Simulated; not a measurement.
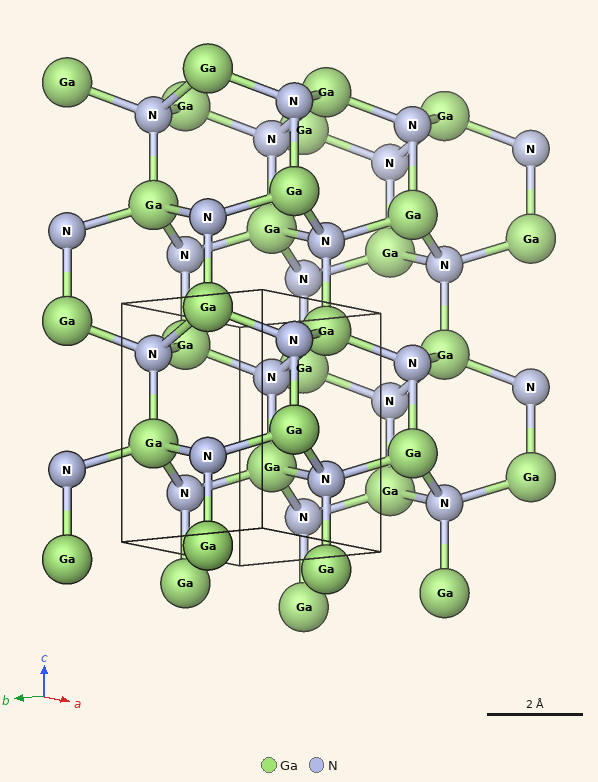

The structure as given in the input (ball-and-stick view of the cell of the calculation, repeated 3 × 2 × 2, seen at an oblique angle). Near neighbours in the crystal (not all of them lie inside the picture): Ga has 4 N at 1.97 to 1.98 Å; N has 4 Ga at 1.97 to 1.98 Å.

# Single-point calculation, with input and output: GaN

GaN (P6₃mc, 4 atoms in the cell), computed with DFT, PBE, plane waves, PAW, no spin polarisation.

The structure derives from a Materials Project entry.

## The input
```yaml
crystal:
  lattice:
    - [3.2183708034, 0.0, 0.0]
    - [-1.6091854017, 2.7871908746, 0.0]
    - [0.0, 0.0, 5.243168379]
  atoms:
    - { symbol: Ga, position: [0.6666666667, 0.3333333333, 0.4991348589] }
    - { symbol: Ga, position: [0.3333333333, 0.6666666667, 0.9991348589] }
    - { symbol: "N", position: [0.6666666667, 0.3333333333, 0.8758651411] }
    - { symbol: "N", position: [0.3333333333, 0.6666666667, 0.3758651411] }
basis:
  ecutwfc: 420
  ecutrho_ratio: 12
kpoints:
  mp_grid: { grid: [12, 12, 6] }
hamiltonian:
  xc: pbe
scf:
  occupations: { method: gaussian, width: 0.02 }
output:
  forces: true
  eigenvalues: true
  stress: true
```

Machine: 8 threads of Intel Xeon (Granite Rapids), 32 GiB of memory available, shared host.

Command:
```bash
dft run input.yaml --threads 8 --pin off --max-ram 20480MiB --backend cpu --events-out ev --progress --plain --runs-dir out
```

## What the program printed
```
Engine: dft, x86_64-unknown-linux-gnu
Pseudopotentials: kind: paw
Pseudopotential: Ga, paw, valence charge 13, recommended cutoff 420 eV (normal), Ga.paw
Pseudopotential: N, paw, valence charge 5, recommended cutoff 420 eV (normal), N.paw
Functional definition: PBE
  parameter kappa = 0.804
  parameter beta = 0.06672455060314922
  exchange = pbe_x(kappa = kappa, mu = beta*pi^2/3)
  correlation = pbe_c(beta = beta)
Crystal: 4 atoms, lattice volume = 47.032 Å³
Basis set: ecut = 420 eV, 941 PW (Γ), exchange–correlation on 80×80×128 points (8 copies of the dense FFT grid, shifted against one another)
Bands: 22, of which v1, the nominal top of the filled ones, is band 18 counted from 1 (17 counted from 0)
Symmetry: 12 space group operations
Space group: P63mc (ITA 186), of the structure as read, at distance tolerance 3.6e-5 Å
k-points: 76 of 864 (time reversal used)
Non-local potential: Ga, projectors of the file, l = 0: 2, l = 1: 2, l = 2: 3, l = 3: 1
Non-local potential: N, projectors of the file, l = 0: 2, l = 1: 2, l = 2: 1
PAW form: soft (Blöchl's): semilocal exchange-correlation on the pseudo side does not see the compensation charge
PAW one-centre angular grid: Ga, 590 points (default); XC on 64 Gauss nodes
PAW one-centre angular grid: N, 110 points (default); XC on 64 Gauss nodes
Initial density: superposition of atomic densities (neutral atoms: chi_scale 0, normalization atom), corrected by the library's trained network
Initial wavefunctions: pseudopotential atomic-orbital guess
Functional: x = pbe(κ = 0.804, μ = 0.2195149727645171), c = pbe(β = 0.06672455060314922)
SCF iter   1: F=—  HF=-8335.836904 eV  |F-HF|=—  |Δ(HF+E_count)|=         —  Δρ=9.12e-4  dr2=2.56e-4  ethr=1.77e-3  ⟨swp⟩=5.3  Hψ=6813  notcnv=0
preconditioner: auto → Resta (q_TF=auto, 2.609 Å⁻¹)  ε∞=4.9  [insulator: Δε(μ)=1.703 eV  Ē_g=16.379 eV  σ=0.020 eV  W_gap=1.00  n_scr=22 (ndim 8)  ℏωp=32.5 eV  f_vac=0.011  D(μ)=0.00/eV (n_scr^D=0)  ε∞_Penn≈4.9]
SCF iter   2: F=—  HF=-8335.837417 eV  |F-HF|=—  |Δ(HF+E_count)|=   5.13e-4  Δρ=4.08e-4  dr2=2.96e-5  ethr=7.12e-7  ⟨swp⟩=2.0  Hψ=3838  notcnv=0
SCF iter   3: F=—  HF=-8335.837528 eV  |F-HF|=—  |Δ(HF+E_count)|=   1.11e-4  Δρ=1.97e-4  dr2=8.23e-6  ethr=8.23e-8  ⟨swp⟩=2.0  Hψ=2864  notcnv=0
SCF iter   4: F=—  HF=-8335.837559 eV  |F-HF|=—  |Δ(HF+E_count)|=   3.09e-5  Δρ=5.99e-5  dr2=1.28e-6  ethr=2.29e-8  ⟨swp⟩=2.0  Hψ=3005  notcnv=0
SCF iter   5: F=—  HF=-8335.837562 eV  |F-HF|=—  |Δ(HF+E_count)|=   2.97e-6  Δρ=2.21e-5  dr2=1.12e-7  ethr=3.54e-9  ⟨swp⟩=2.0  Hψ=3036  notcnv=0
SCF iter   6: F=-8335.837562 eV  HF=-8335.837562 eV  |F-HF|=3.75e-9  |Δ(HF+E_count)|=   2.84e-7  Δρ=4.05e-6  dr2=6.50e-9  ethr=2.78e-10  ⟨swp⟩=5.0  Hψ=7117  notcnv=0
SCF 1 converged in 6 iterations: F = -8335.837562 eV  dr2 = 6.50e-9
  greatest PAW one-centre occupation: 0.995 electrons in one spin orbital (limit 2), on the Ga atom at site 0 (counted from 0), in its partial waves of l = 2
```

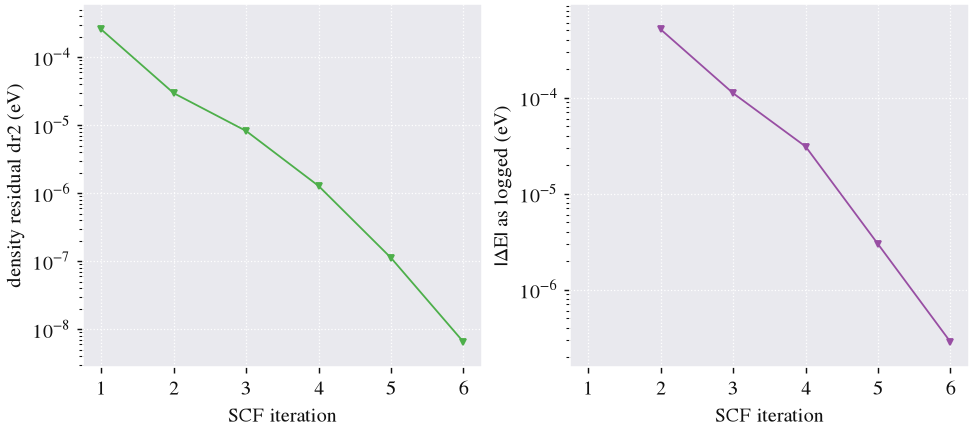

Convergence of the self-consistent field: density residual dr2 and size of the energy change against the SCF iteration. The residual falls at every step.

```
SCF converged after 6 iterations
Free energy (F): -8335.837562 eV
Harris-Foulkes:  -8335.837562 eV  (|F-HF|=3.75e-9)
Internal energy: -8335.837562 eV  (E = F + TS)
E sigma→0 (E₀):  -8335.837562 eV
Fermi energy:    10.116186 eV
--- Per-component energies (eV) ---
  E_band       = -24.098269
  E_kinetic    = 492.182632
  E_local      = -3949.668411  (includes V_loc(G=0)·N_el)
  E_nonlocal   = 948.674692
  E_hartree    = 1813.656464
  E_xc         = -256.803621
  E_vxc        = -267.226100  (∫ρ·V_xc dr)
  E_paw        = -4240.955569  (= ΣΔE_a)
  E_vpaw       = -875.374435  (= ΣTr[D̂ρ^β])
  E_aug_tail   = -0.000001  (compensation charges beyond the density's cutoff)
  E_ewald      = -3142.923750
  E_smearing   = -0.000000  (= −TS)
  E_closure    = 0.000000  (closes the sum)
  Σ components = -8335.837562   (vs F -8335.837562, Δ=0.00e0)
--- Forces (eV/Å), atoms counted from 1 ---
  atom   1  Ga     0.00000000    -0.00000000     0.00010956
  atom   2  Ga     0.00000000     0.00000000     0.00010956
  atom   3  N      0.00000000    -0.00000000    -0.00012382
  atom   4  N      0.00000000     0.00000000    -0.00012382
  max |Σ_I F_I| component: 2.85e-5 eV/Å
--- Stress (GPa, compression-positive) ---
        0.004986       0.000000       0.000000
       -0.000000       0.004986      -0.000000
        0.000000      -0.000000       0.004597
  P = ⅓ Tr σ = 0.0049 GPa (0.049 kbar)
--- Band table (eV; the first three rows and the last of 76) ---
  k-point 0: bands = ["-6.4724", "-5.6707", "-4.2032", "-4.1892", "-4.1892", "-4.1339", "-4.1339", "-3.9608", "-3.9608", "-3.8714", "-3.8714", "-2.6169", "2.4006", "8.2653", "8.2653", "9.2247", "9.2609", "9.2609", "10.9713", "13.3283", "18.2815", "18.9971"]
  k-point 1: bands = ["-6.3971", "-5.6949", "-4.1879", "-4.1879", "-4.1783", "-4.1398", "-4.1398", "-3.9526", "-3.9526", "-3.8754", "-3.8754", "-2.8769", "2.8721", "8.3289", "8.3289", "8.3975", "9.1914", "9.1914", "11.6776", "13.3824", "18.0911", "19.0313"]
  k-point 2: bands = ["-6.1994", "-5.7837", "-4.1823", "-4.1823", "-4.1543", "-4.1543", "-4.0783", "-3.9321", "-3.9321", "-3.8877", "-3.8877", "-3.3964", "4.0204", "6.9832", "8.5047", "8.5047", "9.0031", "9.0031", "12.6721", "13.4690", "17.6989", "18.1314"]
  k-point 75: bands = ["-5.5215", "-5.5215", "-4.0786", "-4.0786", "-4.0653", "-4.0653", "-3.9409", "-3.9409", "-3.9188", "-3.9188", "-2.1842", "-2.1842", "3.2344", "3.2344", "5.2243", "5.2243", "7.8416", "7.8416", "15.4888", "15.4888", "16.5096", "16.5096"]
```

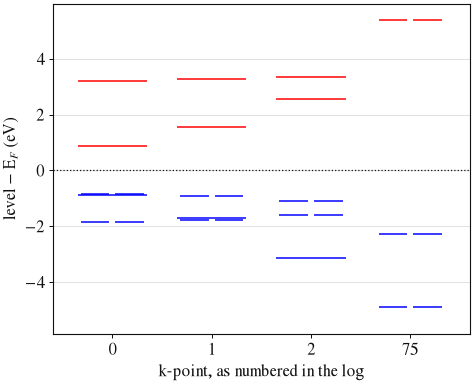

Kohn–Sham levels near the Fermi level (dotted) at the few k-points that the log prints; levels within 0.02 eV of each other stand side by side. Among these points the highest filled and lowest empty levels are 1.71 eV apart, which is the gap on the mesh.

## Summary

```tsv
quantity	value
outcome	converged
space group (tolerance 0.01 Å)	P6₃mc (186)
electrons treated	36
free energy	−8335.8376 eV
Fermi energy	10.116 eV
gap on the k-point mesh	1.71 eV
pressure	0.00 GPa
largest force (length of the vector)	under 0.001 eV/Å
wall time	0.66 s (CPU time 3.8 s)
peak memory	0.57 GiB
```

## Remarks

Settings chosen away from the usual ones: basis.ecutrho_ratio set to 12.
